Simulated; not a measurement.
Ar⁴⁺: atomic calculation

System: the Ar⁴⁺ ion in the configuration [He] 2s2 2p5 3s2 3p3 (2p1/2: 2, 2p3/2: 3, 3p1/2: 2, 3p3/2: 1).
Method: Dirac Kohn-Sham, relativistic LDA (MacDonald-Vosko exchange, VWN5 correlation), spin-unpolarised, spherical densities, finite nucleus (the in-house radial solver).

## The input
```
Z 18
configuration [He] 2s2 2p2 2p3 3s2 3p2 3p1
relativity Dirac
functional lda_x_rel,vwn5
spin unpolarised
j_filling energy
nucleus finite rms 3.4274 fm
c 137.035999084
```

Energies in input and log are in hartree, lengths in bohr (the nuclear radius in fm).

Hardware: 1 CPU thread, shared host.

## Log
```
1s1/2   1   2.0000        -118.28340657
2s1/2   1   2.0000         -14.31505174
2p1/2   1   2.0000         -12.06283948
2p3/2   1   3.0000         -11.97564677
3s1/2   1   2.0000          -3.17983076
3p1/2   1   2.0000          -2.59221235
3p3/2   1   1.0000          -2.58053983
Etot -513.2401894711713
Ekin 515.6805361037357
Encl -1185.04665662263
Eh 182.0395705948992
Exc -25.91363954717614
err 5.426613602922352e-10
it 13
```

## Orbitals

| orbital | occupation | energy (eV) | ⟨r⟩ (bohr) | outer maximum (bohr) |
| --- | --- | --- | --- | --- |
| 1s | 2 | −3218.7 | 0.08598 | 0.0563 |
| 2s | 2 | −389.532 | 0.4067 | 0.335 |
| 2p1/2 | 2 | −328.247 | 0.3637 | 0.274 |
| 2p3/2 | 3 | −325.874 | 0.3659 | 0.276 |
| 3s | 2 | −86.528 | 1.206 | 1.07 |
| 3p1/2 | 2 | −70.538 | 1.262 | 1.10 |
| 3p3/2 | 1 | −70.220 | 1.267 | 1.11 |

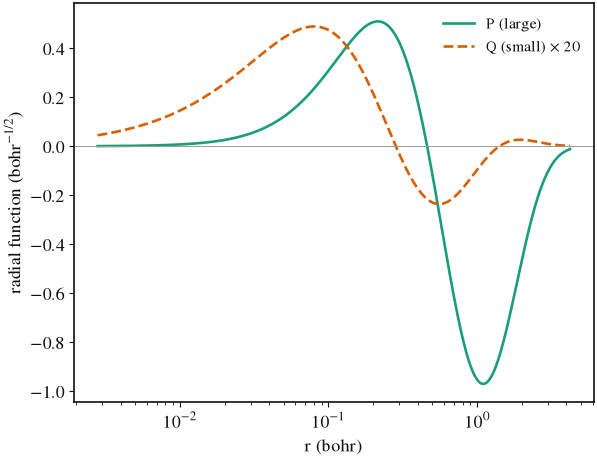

The large and small radial components of the 3p1/2 spinor. The spinor has κ = 1: the large component has l = 1 and 1 radial node (r = 0.462 bohr), the small one has l = 0. The small component carries 0.014 % of the norm; ⟨r⟩ = 1.26 bohr and the eigenvalue is −70.5 eV.

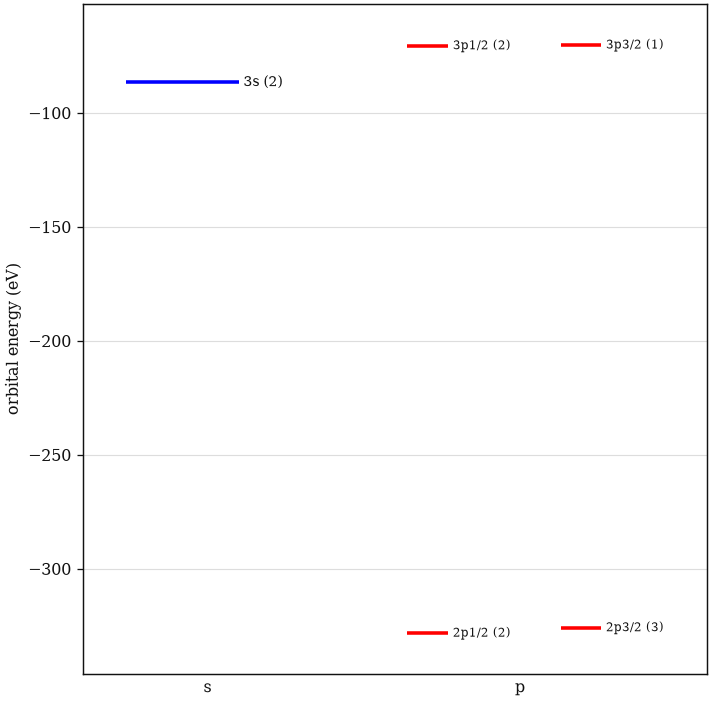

The outer levels are drawn by angular momentum (occupations in brackets, the lower j at the left of each column). The highest occupied level is 3p3/2 at −70.2 eV. From the top down the occupied levels run 3p3/2 (−70.2 eV), 3p1/2 (−70.5 eV), 3s (−86.5 eV), 2p3/2 (−325.9 eV), 2p1/2 (−328.2 eV). Spin-orbit splittings: 3p 0.318 eV, 2p 2.37 eV. The open 2p shell lies under a filled one.

## Summary

- outcome: converged
- total energy: −513.240189 hartree
- kinetic energy: 515.680536 hartree
- electron–nucleus energy: −1185.0467 hartree
- Hartree energy: 182.039571 hartree
- exchange–correlation energy: −25.913640 hartree
- radius at density 0.001 e/bohr³: 2.76 bohr
- SCF iterations: 13

The run behind this needed 0.06 s of wall time on one thread (processor not recorded).
